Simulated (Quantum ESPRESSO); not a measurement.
## BAs (F-43m): from the cell to the phonon bands

How does BAs (F-43m) vibrate, and is this structure a minimum?

Method: DFT LDA, scalar-relativistic, plane waves, GBRV ultrasoft pseudopotentials, in Quantum ESPRESSO 7.5.

**What experiment says.**

For BAs, zinc blende (CVT-grown single crystal, 100 K), “Thermal expansion coefficients of high thermal conducting BAs and BP materials” (2019, arxiv:1906.04101) gives, by single-crystal XRD (Mo K-alpha): lattice constant a (cubic a at 100 K) 4.7741 ± 0.0015 Å.

For BAs, zinc blende (single crystal grown by chemical vapor transport, 300 K), “Basic Physical Properties of Cubic Boron Arsenide” (2019, arxiv:1911.11281) gives, by UV-visible absorption: band gap (indirect optical gap from absorption edge) 1.82 eV [room-temperature optical absorption edge, not a zero-temperature fundamental gap].

### Step 1. The starting structure

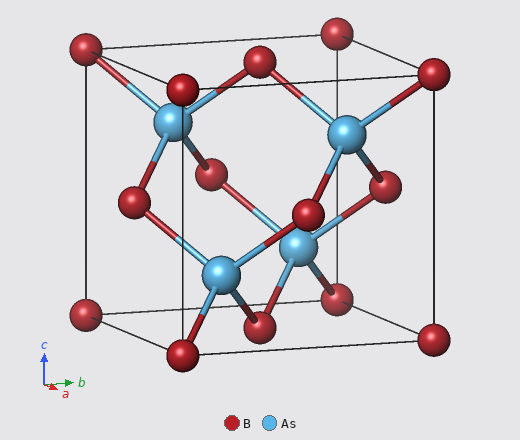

Start, viewed slightly off an axis; boron red, arsenic blue. This picture shows the conventional cell, with its axes. Bonds to atoms that aren't drawn are left out. Some periodic images of atoms are drawn too.

### Step 2. A first look

Before anything dear is run, a loose run with smearing shows whether this is a metal and how far the cell is from rest.

probe.in reads:

```
 &control
    calculation='scf',
    prefix='x',
    outdir='./tmp',
    pseudo_dir='./pseudo',
    tprnfor=.true.,
    tstress=.true.,
    verbosity='high',
 /
 &system
    ibrav=0,
    nat=2,
    ntyp=2,
    ecutwfc=40.0,
    ecutrho=240.0,
    occupations='smearing',
    smearing='gaussian',
    degauss=0.01,
 /
 &electrons
    conv_thr=1.0d-07,
    mixing_beta=0.7,
    electron_maxstep=100,
 /
ATOMIC_SPECIES
 B      10.8100  B.upf
 As     74.9216  As.upf
CELL_PARAMETERS angstrom
    -2.388500000    0.000000000    2.388500000
     0.000000000    2.388500000    2.388500000
    -2.388500000    2.388500000    0.000000000
ATOMIC_POSITIONS crystal
 B      0.000000000   0.000000000   0.000000000
 As     0.250000000   0.250000000   0.250000000
K_POINTS automatic
 6 6 6 0 0 0
```

Started as:

```sh
> OMP_NUM_THREADS=1 mpirun -n 2 pw.x -nk 2 -in probe.in > probe.out
```

What it wrote:

```text
[banners, grids, parts of the stress and lines that vanish by symmetry left out]
Program PWSCF v.7.5
     Message from routine setup:
     using ibrav=0 with symmetry is DISCOURAGED, use correct ibrav instead
[...]
kinetic-energy cutoff     =      40.0000  Ry
     charge density cutoff     =     240.0000  Ry
     scf convergence threshold =      1.0E-07
[...]
Exchange-correlation= SLA  PZ   NOGX NOGC
                           (   1   1   0   0   0   0   0)
[...]
24 Sym. Ops. (no inversion) found
[...]
(     0          1          0      )
                  (     0          0          1      )
[...]
(  0.0000000  1.0000000  0.0000000 )
                  ( -0.0000000 -0.0000000  1.0000000 )
[...]
(     1          0         -1      )
                  (     0          0         -1      )
[...]
(  0.0000000  1.0000000  0.0000000 )
[...]
(    -1          0          1      )
                  (    -1          0          0      )
[...]
( -0.0000000 -0.0000000  1.0000000 )
                  (  0.0000000 -1.0000000 -0.0000000 )
[...]
number of k points=    16  Gaussian smearing, width (Ry)=  0.0100
[...]
End of self-consistent calculation
[...]
the Fermi energy is     8.9632 ev
!    total energy              =     -46.19060100 Ry
[...]
convergence has been achieved in   6 iterations
[...]
atom    1 type  1   force =     0.00000000   -0.00000000    0.00000000
     atom    2 type  2   force =    -0.00000000   -0.00000000    0.00000000
[...]
Total force =     0.000000     Total SCF correction =     0.000000
[...]
total   stress  (Ry/bohr**3)                   (kbar)     P=      -25.49
[...]
XML data file, charge density, pseudopotentials, collected wavefunctions

   JOB DONE.
```

The job ended after 2.7 s (2 MPI ranks of Arm Neoverse N1, shared host; 5.1 s of CPU time).

This step gave:

```
volume per atom   : 13.63 Å³
pressure          : -2.549 GPa
gap on the k-mesh : 1.222 eV
```

A gap of 1.2 eV opens on this mesh, so the crystal is taken as an insulator; the start stands at -2.5 GPa.

### Step 3. Relaxing the cell and atoms

Frequencies change by per cents with a per cent of volume, so the structure is first brought to rest at this level of theory.

relax.in reads:

```
 &control
    calculation='vc-relax',
    prefix='x',
    outdir='./tmp',
    pseudo_dir='./pseudo',
    tprnfor=.true.,
    tstress=.true.,
    forc_conv_thr=2.0d-05,
    etot_conv_thr=1.0d-07,
    nstep=40,
 /
 &system
    ibrav=0,
    nat=2,
    ntyp=2,
    ecutwfc=40.0,
    ecutrho=240.0,
    occupations='fixed',
    nbnd=6,
 /
 &electrons
    conv_thr=1.0d-11,
    mixing_beta=0.7,
    electron_maxstep=100,
 /
 &ions
 /
 &cell
    press_conv_thr=0.1,
 /
ATOMIC_SPECIES
 B      10.8100  B.upf
 As     74.9216  As.upf
CELL_PARAMETERS angstrom
    -2.388500000    0.000000000    2.388500000
     0.000000000    2.388500000    2.388500000
    -2.388500000    2.388500000    0.000000000
ATOMIC_POSITIONS crystal
 B      0.000000000   0.000000000   0.000000000
 As     0.250000000   0.250000000   0.250000000
K_POINTS automatic
 8 8 8 0 0 0
```

Started as:

```sh
> OMP_NUM_THREADS=1 mpirun -n 2 pw.x -nk 2 -in relax.in > relax.out
```

What it wrote:

```text
[banners, grids, parts of the stress and lines that vanish by symmetry left out]
[banner, memory and clock lines left out]
Program PWSCF v.7.5

[...]
kinetic-energy cutoff     =      40.0000  Ry
     charge density cutoff     =     240.0000  Ry
     scf convergence threshold =      1.0E-11
[...]
energy convergence thresh.=      1.0E-07
     force convergence thresh. =      2.0E-05
     press convergence thresh. =      1.0E-01
     Exchange-correlation= SLA  PZ   NOGX NOGC
                           (   1   1   0   0   0   0   0)
[...]
24 Sym. Ops. (no inversion) found
[...]
number of k points=    29
[...]
End of self-consistent calculation
[...]
highest occupied, lowest unoccupied level (ev):     8.3689    9.5036
!    total energy              =     -46.19184262 Ry
[...]
convergence has been achieved in  12 iterations
[...]
atom    1 type  1   force =     0.00000000    0.00000000   -0.00000000
     atom    2 type  2   force =    -0.00000000    0.00000000   -0.00000000
     Total force =     0.000000     Total SCF correction =     0.000000
[...]
total   stress  (Ry/bohr**3)                   (kbar)     P=      -25.91
[...]
number of bfgs steps    =   0
[...]
CELL_PARAMETERS (angstrom)
[...]
ATOMIC_POSITIONS (crystal)
B               -0.0000000000       -0.0000000000        0.0000000000
As               0.2500000000        0.2500000000        0.2500000000
[...]
New effective cutoffs (rho, wfc):  240.46   40.35
[...]
End of self-consistent calculation
[...]
highest occupied, lowest unoccupied level (ev):     8.5480    9.6716
!    total energy              =     -46.19211711 Ry
[...]
convergence has been achieved in   8 iterations
[...]
atom    1 type  1   force =     0.00000000    0.00000000   -0.00000000
     atom    2 type  2   force =    -0.00000000   -0.00000000    0.00000000
     Total force =     0.000000     Total SCF correction =     0.000000
[...]
total   stress  (Ry/bohr**3)                   (kbar)     P=       -7.26
[...]
number of bfgs steps    =   1
[...]
CELL_PARAMETERS (angstrom)
[...]
ATOMIC_POSITIONS (crystal)
B               -0.0000000000       -0.0000000000        0.0000000000
As               0.2500000000        0.2500000000        0.2500000000
[...]
New effective cutoffs (rho, wfc):  241.28   40.49
[...]
End of self-consistent calculation
[...]
highest occupied, lowest unoccupied level (ev):     8.6177    9.7370
!    total energy              =     -46.19213735 Ry
[...]
convergence has been achieved in   9 iterations
[...]
atom    1 type  1   force =     0.00000000   -0.00000000    0.00000000
     atom    2 type  2   force =     0.00000000    0.00000000    0.00000000
     Total force =     0.000000     Total SCF correction =     0.000000
[...]
total   stress  (Ry/bohr**3)                   (kbar)     P=        0.21
[...]
number of bfgs steps    =   2
[...]
CELL_PARAMETERS (angstrom)
[...]
ATOMIC_POSITIONS (crystal)
B               -0.0000000000       -0.0000000000       -0.0000000000
As               0.2500000000        0.2500000000        0.2500000000
[...]
New effective cutoffs (rho, wfc):  241.26   40.49
[...]
End of self-consistent calculation
[...]
highest occupied, lowest unoccupied level (ev):     8.6157    9.7351
!    total energy              =     -46.19213737 Ry
[...]
convergence has been achieved in   6 iterations
[...]
atom    1 type  1   force =     0.00000000    0.00000000   -0.00000000
     atom    2 type  2   force =    -0.00000000   -0.00000000    0.00000000
     Total force =     0.000000     Total SCF correction =     0.000000
[...]
total   stress  (Ry/bohr**3)                   (kbar)     P=       -0.00
[...]
bfgs converged in   4 scf cycles and   3 bfgs steps
[...]
End of BFGS Geometry Optimization
     Final enthalpy           =     -46.1921373717 Ry
     File ./tmp/x.bfgs deleted, as requested
[...]
CELL_PARAMETERS (angstrom)
[...]
ATOMIC_POSITIONS (crystal)
B               -0.0000000000       -0.0000000000       -0.0000000000
As               0.2500000000        0.2500000000        0.2500000000
[...]
Final scf calculation at the relaxed structure.
[...]
kinetic-energy cutoff     =      40.0000  Ry
     charge density cutoff     =     240.0000  Ry
     scf convergence threshold =      1.0E-13
[...]
press convergence thresh. =      1.0E-01
     Exchange-correlation= SLA  PZ   NOGX NOGC
                           (   1   1   0   0   0   0   0)
[...]
24 Sym. Ops. (no inversion) found
[...]
number of k points=    29
[...]
c_bands:  1 eigenvalues not converged
[...]
End of self-consistent calculation
[...]
highest occupied, lowest unoccupied level (ev):     8.6157    9.7352
!    total energy              =     -46.19212371 Ry
[...]
convergence has been achieved in  14 iterations
[...]
atom    1 type  1   force =     0.00000000    0.00000000    0.00000000
     atom    2 type  2   force =     0.00000000    0.00000000    0.00000000
     Total force =     0.000000     Total SCF correction =     0.000000
[...]
total   stress  (Ry/bohr**3)                   (kbar)     P=       -0.06
[...]
XML data file, charge density, pseudopotentials, collected wavefunctions
```

It took 17 s on 2 MPI ranks; 32 s of CPU time.

Relaxation path:

```tsv
step	energy less that of the first step (eV)	largest force (eV/Å)	pressure (GPa)	volume (Å³)
1	0.0000	0.0000	-2.59	27.25
2	-0.0037	0.0000	-0.73	26.89
3	-0.0040	0.0000	0.02	26.76
4	-0.0040	0.0000	0.00	26.76
5	-0.0038	0.0000	-0.01	26.76
```

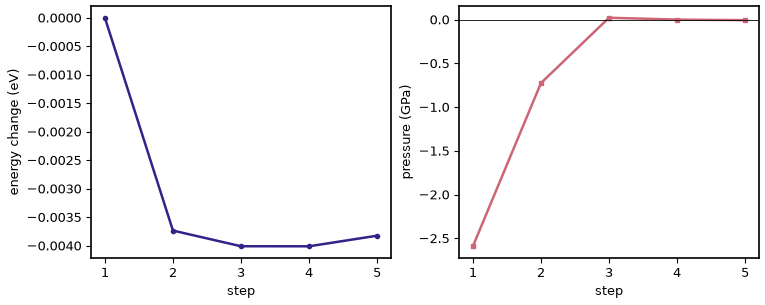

Energy and pressure along the relaxation.

```tsv
conventional cell, symmetrised	before	after	change
a (Å)	4.777	4.748	-0.6 %
b (Å)	4.777	4.748	-0.6 %
c (Å)	4.777	4.748	-0.6 %
volume (Å³/atom)	13.63	13.38	-1.8 %
```

The relaxed structure:

```
CELL_PARAMETERS angstrom
-2.37405 0.00000 2.37405
0.00000 2.37405 2.37405
-2.37405 2.37405 0.00000
ATOMIC_POSITIONS crystal
B 0.00000 0.00000 0.00000
As 0.25000 0.25000 0.25000
```

The last row of the table of steps is pw.x's closing run on a basis chosen anew for the final cell, so its energy can jump.

Read from the output:

| Quantity | Value |
| --- | --- |
| volume per atom | 13.38 Å³ |
| pressure | -0.006000 GPa |
| gap on the k-mesh | 1.120 eV |

The volume changes by -1.8 % from the cell with which this run began.

### Step 4. Self-consistent run for the response

The response is built on this ground state, so it is converged far tighter than an energy would need. With a gap, occupations are fixed, which also allows the response to an electric field.

scf.in reads:

```
 &control
    calculation='scf',
    prefix='x',
    outdir='./tmp',
    pseudo_dir='./pseudo',
    tprnfor=.true.,
    tstress=.true.,
 /
 &system
    ibrav=0,
    nat=2,
    ntyp=2,
    ecutwfc=40.0,
    ecutrho=240.0,
    occupations='fixed',
    nbnd=6,
 /
 &electrons
    conv_thr=1.0d-12,
    mixing_beta=0.7,
    electron_maxstep=100,
 /
ATOMIC_SPECIES
 B      10.8100  B.upf
 As     74.9216  As.upf
CELL_PARAMETERS angstrom
    -2.374049389    0.000000000    2.374049389
     0.000000000    2.374049389    2.374049389
    -2.374049389    2.374049389    0.000000000
ATOMIC_POSITIONS crystal
 B      0.000000000   0.000000000   0.000000000
 As     0.250000000   0.250000000   0.250000000
K_POINTS automatic
 8 8 8 0 0 0
```

Started as:

```sh
> OMP_NUM_THREADS=1 mpirun -n 2 pw.x -nk 2 -in scf.in > scf.out
```

What it wrote:

```text
[banners, grids, parts of the stress and lines that vanish by symmetry left out]
[banner, memory and clock lines left out]
Program PWSCF v.7.5

[...]
kinetic-energy cutoff     =      40.0000  Ry
     charge density cutoff     =     240.0000  Ry
     scf convergence threshold =      1.0E-12
[...]
Exchange-correlation= SLA  PZ   NOGX NOGC
                           (   1   1   0   0   0   0   0)
[...]
24 Sym. Ops. (no inversion) found
[...]
number of k points=    29
[...]
End of self-consistent calculation
[...]
highest occupied, lowest unoccupied level (ev):     8.6157    9.7352
!    total energy              =     -46.19212371 Ry
[...]
convergence has been achieved in  13 iterations
[...]
atom    1 type  1   force =     0.00000000   -0.00000000    0.00000000
     atom    2 type  2   force =     0.00000000    0.00000000   -0.00000000
     Total force =     0.000000     Total SCF correction =     0.000000
[...]
total   stress  (Ry/bohr**3)                   (kbar)     P=       -0.06
[...]
XML data file, charge density, pseudopotentials, collected wavefunctions
```

Elapsed: 4.8 s, on 2 MPI ranks; 9.2 s of CPU time.

The cell stands at -0.0060 GPa, close enough for phonons.

(Continued in part 2 of 3.)

[Host names and launcher messages were left out of these logs when they were recorded.]

[Logs are printed without paths, hosts, clocks, repeated set-up lines and the standing remarks that a program may print on its own settings, such as how far it seeks lower states.]

[Hosts, paths, dates, database ids (printed as entryN), source tags and the programs' standing remarks are cut or masked in the printed files.]
